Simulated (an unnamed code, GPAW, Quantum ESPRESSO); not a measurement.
# Monolayer T-SnO2: surface electronic structure

How far below the vacuum do the levels of monolayer T-SnO2 lie, and where along the normal do they sit? Spin–orbit coupling is left out of the bands unless a step names it.

Calculated with the unnamed code, Quantum ESPRESSO 7.5 and GPAW 26.7.0; DFT, LDA, plane-wave PAW, default files, scalar-relativistic, in the first sound run; inputs show where later runs differ.

**1. The structure**

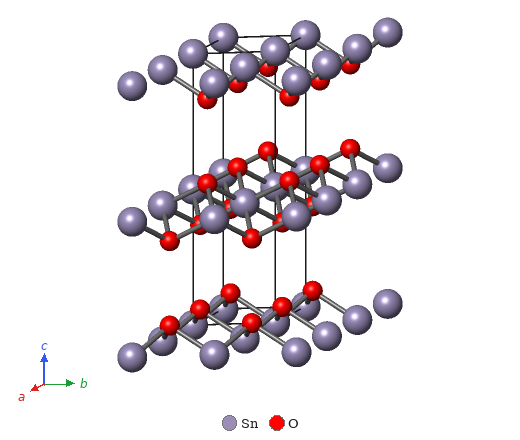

The cell as given, slightly off an axis (tin purple, oxygen red). 3×2×1 cells are drawn. Bonds to atoms that aren't drawn are left out. Some periodic images of atoms are drawn too.

Coordinates:

```cif
data_structure
_symmetry_space_group_name_H-M 'P6_3/mmc'
_symmetry_Int_Tables_number 194
_cell_length_a 3.2306
_cell_length_b 3.2306
_cell_length_c 10.7906
_cell_angle_alpha 90.000
_cell_angle_beta 90.000
_cell_angle_gamma 120.000
_cell_volume 97.53
loop_
_atom_site_label
_atom_site_type_symbol
_atom_site_symmetry_multiplicity
_atom_site_Wyckoff_symbol
_atom_site_fract_x
_atom_site_fract_y
_atom_site_fract_z
_atom_site_occupancy
Sn1 Sn 2 a 0.00000 0.00000 0.00000 1
O1 O 4 f 0.33333 0.66667 0.90586 1
```

**2. The crystal that the slab is cut from**

The crystal itself, as given and without relaxation, is the reference for what the surface changes.

input.yaml reads:

```yaml
crystal:
  lattice:
    - [3.2305756168, 0.0, 0.0]
    - [-1.6152878084, 2.797760553, 0.0]
    - [0.0, 0.0, 10.790562]
  atoms:
    - { symbol: Sn, position: [0.0, 0.0, 0.0] }
    - { symbol: Sn, position: [0.0, 0.0, 0.5] }
    - { symbol: O, position: [0.3333333333, 0.6666666667, 0.905862] }
    - { symbol: O, position: [0.3333333333, 0.6666666667, 0.594138] }
    - { symbol: O, position: [0.6666666667, 0.3333333333, 0.094138] }
    - { symbol: O, position: [0.6666666667, 0.3333333333, 0.405862] }
kpoints:
  mp_grid: { grid: [12, 12, 4] }
scf:
  occupations: { method: fermi_dirac, width: 0.02 }
  n_extra_bands: 12
hamiltonian:
  xc: lda
  pseudopotentials: { kind: paw }
output:
  forces: true
  stress: true
  efg: { contact_densities: true }
  dos:
    projected: true
    de: 0.05
    e_range: [-30, 12]
    nscf_kmesh: { grid: [18, 18, 4] }
```

On the command line:

```bash
$ dft run input.yaml --threads 8 --pin off --max-ram 14336MiB --backend cpu --events-out ev --progress --plain --runs-dir out
```

Numbers of over 12 decimals in the logs are rounded to 6 here.

Log:

```text
scf.n_extra_bands = 12 over 26 filled bands (N_el = 52.0): the run solves 38 bands
Sn: output.efg is read without spin–orbit coupling, which moves field gradients at and beside such atoms by some per cent and up to a factor of two; PAW files take it under magnetization.noncollinear and magnetization.spin_orbit
Engine: dft, x86_64-unknown-linux-gnu
Pseudopotentials: kind: paw
Pseudopotential: Sn, paw, valence charge 14, recommended cutoff 420 eV (normal), Sn.paw
Pseudopotential: O, paw, valence charge 6, recommended cutoff 420 eV (normal), O.paw
Functional definition: SPW92
  exchange = slater_x
  correlation = pw_c
Crystal: 6 atoms, lattice volume = 97.529 Å³
Basis set: ecut = 420 eV, 1933 PW (Γ)
Bands: 38, of which v1, the nominal top of the filled ones, is band 26 counted from 1 (25 counted from 0)
Symmetry: 24 space group operations
Space group: P63/mmc (ITA 194), of the structure as read, at distance tolerance 4.6e-5 Å
k-points: 57 of 576
Non-local potential: Sn, projectors of the file, l = 0: 2, l = 1: 2, l = 2: 2, l = 3: 2
Non-local potential: O, projectors of the file, l = 0: 2, l = 1: 2, l = 2: 1
PAW form: soft (Blöchl's): semilocal exchange-correlation on the pseudo side does not see the compensation charge
PAW frozen core: Sn, regenerated for the run's functional, and the local potential with it (the file was generated under x = pbe(κ = 0.804, μ = 0.219515), c = pbe(β = 0.066725))
PAW frozen core: O, regenerated for the run's functional, and the local potential with it (the file was generated under x = pbe(κ = 0.804, μ = 0.219515), c = pbe(β = 0.066725))
PAW one-centre angular grid: Sn, 590 points (default); XC on 64 Gauss nodes
PAW one-centre angular grid: O, 110 points (default); XC on 64 Gauss nodes
Initial density: superposition of atomic densities (neutral atoms: chi_scale 0, normalization atom), corrected by the library's trained network
Initial wavefunctions: pseudopotential atomic-orbital guess
Functional: x = slater, c = lda
SCF iter   1: F=—  HF=-13978.870856 eV  |F-HF|=—  |Δ(HF+E_count)|=         —  Δρ=1.60e-2  dr2=2.21e-1  ethr=1.77e-3  ⟨swp⟩=6.2  Hψ=9959  notcnv=0  defer=63
preconditioner: auto → Resta (q_TF=auto, 2.457 Å⁻¹)  ε∞=2.7  [insulator: Δε(μ)=1.805 eV  Ē_g=20.549 eV  σ=0.020 eV  W_gap=1.00  n_scr=26 (ndim 8)  ℏωp=27.1 eV  f_vac=0.255  D(μ)=0.00/eV (n_scr^D=0)  ε∞_Penn≈2.7]
SCF iter   2: F=—  HF=-13978.812046 eV  |F-HF|=—  |Δ(HF+E_count)|=   5.88e-2  Δρ=5.03e-3  dr2=9.68e-3  ethr=4.25e-4  ⟨swp⟩=2.1  Hψ=3400  notcnv=0  defer=408
SCF iter   3: F=—  HF=-13978.808910 eV  |F-HF|=—  |Δ(HF+E_count)|=   3.14e-3  Δρ=1.94e-3  dr2=2.14e-3  ethr=1.86e-5  ⟨swp⟩=2.2  Hψ=3364  notcnv=0  defer=408
SCF iter   4: F=—  HF=-13978.808298 eV  |F-HF|=—  |Δ(HF+E_count)|=   6.13e-4  Δρ=6.55e-4  dr2=2.94e-4  ethr=4.11e-6  ⟨swp⟩=1.0  Hψ=1758  notcnv=0  defer=408
SCF iter   5: F=—  HF=-13978.808217 eV  |F-HF|=—  |Δ(HF+E_count)|=   8.03e-5  Δρ=8.76e-5  dr2=1.36e-5  ethr=5.66e-7  ⟨swp⟩=2.1  Hψ=3251  notcnv=0  defer=408
SCF iter   6: F=—  HF=-13978.808223 eV  |F-HF|=—  |Δ(HF+E_count)|=   5.70e-6  Δρ=2.59e-5  dr2=3.45e-7  ethr=2.62e-8  ⟨swp⟩=2.0  Hψ=2442  notcnv=0  defer=408
SCF iter   7: F=-13978.808223 eV  HF=-13978.808223 eV  |F-HF|=1.55e-8  |Δ(HF+E_count)|=   1.21e-7  Δρ=2.71e-6  dr2=1.06e-8  ethr=1.92e-10  ⟨swp⟩=11.4  Hψ=12154  notcnv=0
SCF 1 converged in 7 iterations: F = -13978.808223 eV  dr2 = 1.06e-8
  greatest PAW one-centre occupation: 0.997 electrons in one spin orbital (limit 2), on the Sn atom at site 1 (counted from 0), in its partial waves of l = 2
NSCF: frozen V_eff on 111 k-points
SCF converged after 7 iterations
Free energy (F): -13978.808223 eV
Harris-Foulkes:  -13978.808223 eV  (|F-HF|=1.55e-8)
Internal energy: -13978.808223 eV  (E = F + TS)
E sigma→0 (E₀):  -13978.808223 eV
Fermi energy:    5.221021 eV
--- Per-component energies (eV) ---
  E_band       = -360.933114
  E_kinetic    = 1070.965646
  E_local      = -4931.802246  (includes V_loc(G=0)·N_el)
  E_nonlocal   = 148.712556
  E_hartree    = 2399.851963
  E_xc         = -1040.377016
  E_vxc        = -562.043469  (∫ρ·V_xc dr)
  E_paw        = -8596.629031  (= ΣΔE_a)
  E_vpaw       = -886.484903  (= ΣTr[D̂ρ^β])
  E_aug_tail   = 0.009834  (compensation charges beyond the density's cutoff)
  E_ewald      = -3030.777412
  E_core_change = 1.237482  (= ΣΔE_core)
  E_smearing   = -0.000000  (= −TS)
  E_closure    = 0.000000  (closes the sum)
  Σ components = -13978.808223   (vs F -13978.808223, Δ=0.00e0)
--- Forces (eV/Å), atoms counted from 1 ---
  atom   1  Sn    -0.00000000    -0.00000000    -0.00000000
  atom   2  Sn     0.00000000     0.00000000     0.00000000
  atom   3  O      0.00000000     0.00000000     0.69434657
  atom   4  O     -0.00000000     0.00000000    -0.69434657
  atom   5  O     -0.00000000    -0.00000000    -0.69434657
  atom   6  O     -0.00000000    -0.00000000     0.69434657
  max |Σ_I F_I| component: 1.11e-16 eV/Å
--- Stress (GPa, compression-positive) ---
       -9.187929      -0.000000       0.000000
        0.000000      -9.187929       0.000000
        0.000000       0.000000      -4.922646
  P = ⅓ Tr σ = -7.7662 GPa (-77.662 kbar)
--- PAW observables at the nuclei: V_zz in 10²¹ V/m², potentials from the cell's mean, atoms counted from 1 ---
  atom   1  Sn V_zz =   +12.303879   η = 0.0000   by run symmetry: allowed
            electrostatic potential = -8168.668145 V   contact ρ = 1231335.966447 e/Å³
  atom   2  Sn V_zz =   +12.303879   η = 0.0000   by run symmetry: allowed
            electrostatic potential = -8168.668145 V   contact ρ = 1231335.966447 e/Å³
  atom   3  O  V_zz =    -6.924741   η = 0.0000   by run symmetry: allowed
            electrostatic potential = -621.554846 V   contact ρ = 2127.288432 e/Å³
  atom   4  O  V_zz =    -6.924741   η = 0.0000   by run symmetry: allowed
            electrostatic potential = -621.554846 V   contact ρ = 2127.288432 e/Å³
  atom   5  O  V_zz =    -6.924741   η = 0.0000   by run symmetry: allowed
            electrostatic potential = -621.554846 V   contact ρ = 2127.288432 e/Å³
  atom   6  O  V_zz =    -6.924741   η = 0.0000   by run symmetry: allowed
            electrostatic potential = -621.554846 V   contact ρ = 2127.288432 e/Å³
--- Band table (eV; the first three rows and the last of 57) ---
  k-point 0: bands = [... 22 lower, 3.3120, 3.3361, 3.3361, 3.7966, 6.1656, 6.9026, 9.4353, 9.7966, ... 8 higher]
  k-point 1: bands = [... 22 lower, 3.3156, 3.3327, 3.3327, 3.6923, 6.2824, 6.7989, 9.4929, 9.7469, ... 8 higher]
  k-point 2: bands = [... 22 lower, 3.3242, 3.3242, 3.4613, 3.4613, 6.5469, 6.5469, 9.6237, 9.6237, ... 8 higher]
  k-point 56: bands = [... 22 lower, 3.7890, 3.7890, 4.0165, 4.0165, 10.0424, 10.0424, 13.4954, 13.4954, ... 8 higher]
```

Elapsed: 3.4 s, on 8 threads of INTEL XEON PLATINUM 8581C at 2.10GHz (Emerald Rapids), shared host; peak memory 0.66 GiB.

In the SCF lines HF is the Harris–Foulkes energy and dr2 the Hartree energy of the density residual, in eV; the loop may stop once dr2 is under the threshold and the program's other checks hold. Hψ counts applications of the Hamiltonian.

This step gave:

```yaml
free_energy: -13978.8082 eV
fermi_energy: 5.221 eV
symmetry_operations: 24
pressure: -7.766 GPa
gap_on_the_k_mesh: 1.958 eV
zero_of_energy: valence-band maximum
share_of_occupied_states_in_no_projected_shell: 0.005 of the occupied states in the window
```

Simulated valence spectra by photon energy, shown to 13 eV, since a deeper line would dwarf them at some energies; the 100 % can be that line's tail at the edge; this run's widths, added to any smearing of the DOS itself: Gaussian 0.15 eV, Lorentzian 0.05 eV plus 0.05 an eV of depth. The intensity by binding energy, zero at the valence-band maximum; values in % of the maximum within 13 eV:

```csv
binding energy (eV),21.2 eV,100 eV,1253.6 eV,1486.7 eV,5950 eV
-1,0.692,0.774,3.24,3.52,1.34
0,39.7,39.7,34.5,34.0,7.44
1,23.2,23.3,27.9,28.7,9.29
2,24.5,24.4,33.3,35.4,17.5
3,30.4,30.0,49.7,54.1,32.1
4,29.8,30.5,70.9,79.1,55.9
5,5.49,6.94,30.6,35.1,33.2
6,9.00,10.9,50.6,59.5,69.3
7,1.88,2.39,15.4,17.8,16.3
8,0.413,0.754,9.72,10.8,5.43
9,0.208,0.594,10.6,11.7,4.80
10,0.132,0.617,12.8,14.1,5.36
11,0.0927,0.749,16.4,18.1,6.68
12,-,1.04,22.5,24.7,9.13
```

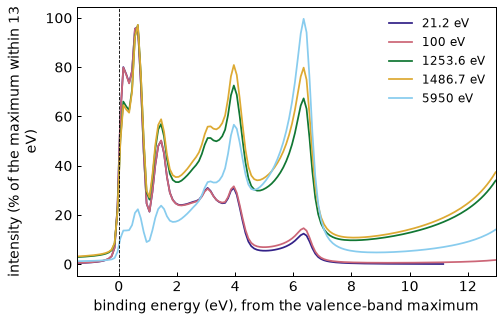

Intensity, plotted against binding energy.

The spectra weight each projected shell by its atomic cross section (Dirac–Hartree–Slater) and angular factor, for unpolarised light with the analyser at 54.7° from the beam. Broadening, on top of any smearing of the DOS itself: a Gaussian of 0.15 eV and a Lorentzian of 0.05 eV plus 0.05 times the binding energy (full widths), Fermi edge at 77 K. Curves are cut 10 eV under the photon energy, above any shell that the free atom's threshold puts out of reach, or at the lower edge of the window: 11.2 eV at 21.2 eV, 22 eV at 100 eV, 22 eV at 1253.6 eV, 22 eV at 1486.7 eV and 22 eV at 5950 eV. Dipole terms alone, which is rough above 3 keV; no background, satellites or final-state effects.

Share of each shell in the spectrum's area (%), by photon energy:

```
shell  21.2 eV  100 eV  1253.6 eV  1486.7 eV  5950 eV
Sn 5s      0.0     0.5        1.2        1.4      6.8
Sn 5p      2.1     0.3        1.1        1.3      3.9
Sn 4d      0.0    34.0       87.7       87.7     78.5
 O 2s      0.0    16.0        8.1        8.0     10.3
 O 2p     97.9    49.2        1.8        1.5      0.5
```

**3. Relaxation**

System of this step: SnO2. The cell holds 3 atoms: 2 O and 1 Sn. Cell: a = 3.231 Å, b = 3.231 Å, c = 17.032 Å, α = 90.0°, β = 90.0°, γ = 120.0°. It derives from SnO2. How the cell was made: sheets cut from a layered crystal; 1 sheet. Regions: L1, 1 atom (1 O); L2, 1 atom (1 Sn); L3, 1 atom (1 O). Vacuum lies along c.

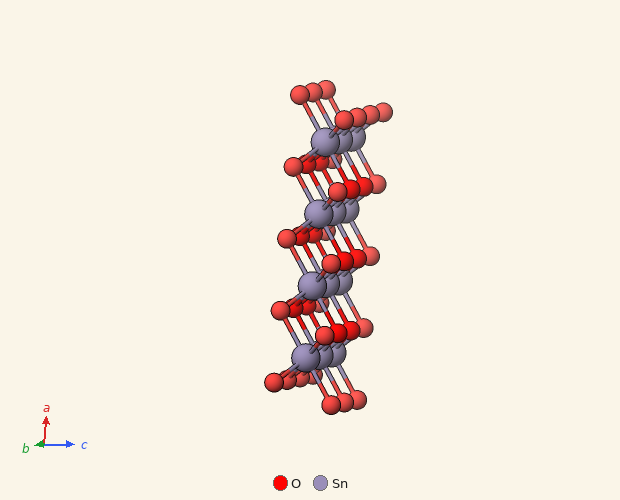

The cell of this step (oxygen red, tin purple). 3×2×1 cells are drawn. Some periodic images of atoms are drawn too.

Levels and vacuum steps follow bond lengths, so the atoms are relaxed first. A dispersion term is on. Its parameters are those fitted for PBE, a rough choice beside LDA, which binds strongly by itself.

input.yaml reads:

```yaml
crystal:
  lattice:
    - [3.230575617, 0.0, 0.0]
    - [-1.615287808, 2.797760553, 0.0]
    - [0.0, 0.0, 17.0316038511]
  atoms:
    - { symbol: O, position: [0.333333333, 0.666666667, 0.559642177] }
    - { symbol: Sn, position: [0.0, 0.0, 0.5] }
    - { symbol: O, position: [0.666666667, 0.333333333, 0.440357823] }
kpoints:
  mp_grid: { grid: [6, 6, 1] }
scf:
  occupations: { method: fermi_dirac, width: 0.02 }
  n_extra_bands: 8
hamiltonian:
  xc: lda
  pseudopotentials: { kind: paw }
  dispersion: d3bj
output:
  forces: true
  write_potential: true
  volumetric_format: []
relax:
  f_tol: 0.03
  max_steps: 45
```

Log:

```text
Warning: the engine holds no damping parameters fitted to this dispersion correction and functional, so the run takes those fitted to pbe (hamiltonian.dispersion, under Limitations)
[...]
Crystal: 3 atoms, lattice volume = 153.938 Å³
Basis set: ecut = 420 eV, 3069 PW (Γ)
Bands: 21, of which v1, the nominal top of the filled ones, is band 13 counted from 1 (12 counted from 0)
Symmetry: 12 space group operations
[...]
k-points: 7 of 36
[...]
SCF iter   1: F=—  HF=-6989.766854 eV  |F-HF|=—  |Δ(HF+E_count)|=         —  Δρ=9.35e-3  dr2=1.21e-1  ethr=1.77e-3  ⟨swp⟩=8.4  Hψ=936  notcnv=0
[...]
SCF iter   6: F=-6989.732357 eV  HF=-6989.732357 eV  |F-HF|=1.02e-7  |Δ(HF+E_count)|=   3.87e-6  Δρ=2.05e-5  dr2=3.42e-7  ethr=3.92e-8  ⟨swp⟩=10.6  Hψ=1143  notcnv=0
SCF 1 converged in 6 iterations: F = -6989.732357 eV  dr2 = 3.42e-7
[...]
relax step   1: F+E_penalty+E_count = -6989.73235664 eV  Δ(F+E_penalty+E_count) = +0.000e0 eV  max|allowed force component| = 7.303e-1 eV/Å  Δτ_max = 0.0000 Å  (6 SCF iters, dr2 threshold 2.25e-5 eV, accepted)
[...]
iter 1 solved again at ethr=1.84e-4 eV; its pass at ethr=3.10e-3 eV (dr2=4.80e-2 eV) is discarded
[...]
SCF iter   6: F=-6989.773064 eV  HF=-6989.773064 eV  |F-HF|=2.43e-8  |Δ(HF+E_count)|=   3.67e-7  Δρ=1.14e-5  dr2=5.35e-8  ethr=1.64e-8  ⟨swp⟩=11.7  Hψ=1003  notcnv=0
SCF 2 converged in 6 iterations: F = -6989.773064 eV  dr2 = 5.35e-8
relax step   2: F+E_penalty+E_count = -6989.77306423 eV  Δ(F+E_penalty+E_count) = -4.071e-2 eV  max|allowed force component| = 6.615e-2 eV/Å  Δτ_max = 0.0604 Å  (6 SCF iters, dr2 threshold 3.33e-5 eV, accepted)
SCF iter   1: F=—  HF=-6989.773530 eV  |F-HF|=—  |Δ(HF+E_count)|=         —  Δρ=4.97e-4  dr2=2.98e-4  ethr=1.19e-5  ⟨swp⟩=2.1  Hψ=353  notcnv=0  defer=17
[...]
SCF iter   5: F=-6989.773385 eV  HF=-6989.773385 eV  |F-HF|=4.69e-9  |Δ(HF+E_count)|=   6.49e-8  Δρ=1.00e-5  dr2=2.70e-8  ethr=3.85e-10  ⟨swp⟩=11.1  Hψ=936  notcnv=0
SCF 3 converged in 5 iterations: F = -6989.773385 eV  dr2 = 2.70e-8
relax step   3: F+E_penalty+E_count = -6989.77338486 eV  Δ(F+E_penalty+E_count) = -3.206e-4 eV  max|allowed force component| = 4.771e-4 eV/Å  Δτ_max = 0.0048 Å  (5 SCF iters, accepted)
NSCF: frozen V_eff on 7 k-points
the band table was solved once a step of the walk had ended and its energy, with any forces and stress, was formed, with the checks that follow a solve (1135 applications of the Hamiltonian). They found nothing against the state; the energy, forces and stress were not computed again (output.eigenvalues in the input reference)
WARN: The output density's exchange-correlation potential varies sharply where the density is thin. Do not read a vacuum level from v_tot or v_xc, or from such a field of the output density. On a cell that repeats whose density bears no net charge and no dipole along the vacuum's axis use v_es (v_loc + v_h of the components); under efield.dipole_correction with no amplitude use v_es + v_field, which holds any externa [...]
SCF converged after 5 iterations
Free energy (F): -6989.773385 eV
[...]
Internal energy: -6989.773385 eV  (E = F + TS)
E sigma→0 (E₀):  -6989.773385 eV
Fermi energy:    -3.207245 eV
[...]
--- Forces (eV/Å), atoms counted from 1 ---
  atom   1  O      0.00000000    -0.00000000     0.00047711
  atom   2  Sn     0.00000000     0.00000000     0.00000000
  atom   3  O     -0.00000000     0.00000000    -0.00047711
  max |Σ_I F_I| component: 1.85e-17 eV/Å
--- Band table (eV; the first three rows and the last of 7) ---
  k-point 0: bands = [... 9 lower, -5.8167, -5.3492, -5.3492, -5.1868, -1.9547, 1.1945, 3.7083, 3.8710, ... 4 higher]
  k-point 1: bands = [... 9 lower, -6.4592, -5.7323, -5.0811, -4.7450, -0.7700, 1.9172, 4.0466, 4.4280, ... 4 higher]
  k-point 2: bands = [... 9 lower, -7.3091, -5.7061, -4.9209, -4.6253, 0.6850, 2.5982, 4.7874, 5.8653, ... 4 higher]
  k-point 6: bands = [... 9 lower, -8.1367, -7.1136, -4.5973, -4.5973, 1.8112, 4.9041, 6.1431, 6.1431, ... 4 higher]
--- Relaxed structure (3 steps of the walk, 3 accepted, 0 SCFs on fresh bases) ---
  F+E_penalty+E_count = -6989.77338486 eV   max|allowed force component| = 4.771e-4 eV/Å
  atoms:
    - { symbol: O, position: [0.333333, 0.666667, 0.556380] }
    - { symbol: Sn, position: [0, 0, 0.500000] }
    - { symbol: O, position: [0.666667, 0.333333, 0.443620] }
```

Elapsed: 0.89 s, on 8 threads; peak memory 0.46 GiB.

Relaxation path:

```
step  energy less that of the first step (eV)  largest force component (eV/Å)
   1                                   0.0000                          0.7303
   2                                  -0.0407                          0.0662
   3                                  -0.0410                          0.0005
```

Forces are held to the 12 operations that the run works with; a distortion that breaks them can't arise in this run.

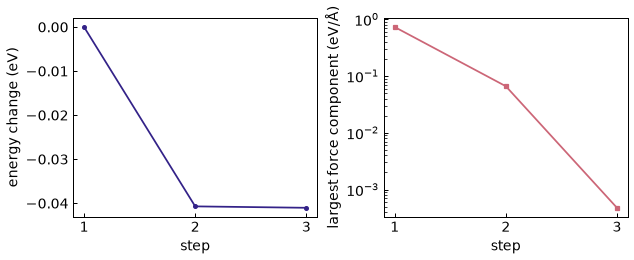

Energy and largest force along the relaxation.

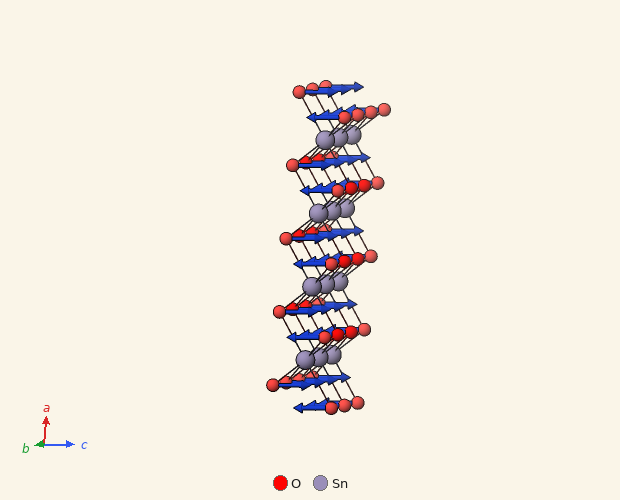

Displacements in the relaxation, exaggerated; the longest in the cell stands for 0.06 Å. 3×2×1 cells are drawn. Some periodic images of atoms are drawn too.

The atoms that moved most (Å):

| atom | dx | dy | dz | length |
| --- | --- | --- | --- | --- |
| O1 | 0.000 | 0.000 | -0.056 | 0.056 |
| O3 | 0.000 | 0.000 | 0.056 | 0.056 |

Final coordinates:

```xyz
3
Lattice="3.2306 0.0000 0.0000 -1.6153 2.7978 0.0000 0.0000 0.0000 17.0316" Properties=species:S:1:pos:R:3
O     0.0000    1.8652    9.4760
Sn    0.0000    0.0000    8.5158
O     1.6153    0.9326    7.5556
```

A gap read on the k-mesh alone can miss the band edges.

This step gave:

- free energy: -6989.7734 eV
- Fermi energy: -3.207 eV
- symmetry operations: 12
- gap on the k-mesh: 2.555 eV
- ionisation potential, upper face: 8.498 eV
- upper vacuum level less the lowest empty level (Kohn–Sham affinity): 5.943 eV
- ionisation potential, lower face: 8.498 eV

The relaxation ends 14 meV an atom lower, with a largest force component of 4.8e-4 eV/Å.

(Part 1 of 8 ends here.)

[Logs are printed without paths, hosts, clocks, repeated set-up lines and the standing remarks that a program may print on its own settings, such as how far it seeks lower states.]

[Hosts, paths, dates, database ids (printed as entryN), source tags and the programs' standing remarks are cut or masked in the printed files.]

[Maps of the electrostatic potential energy from the unnamed code leave out the sawtooth potential of an applied field or a dipole correction, so their vacuum need not be flat; work functions include it.]
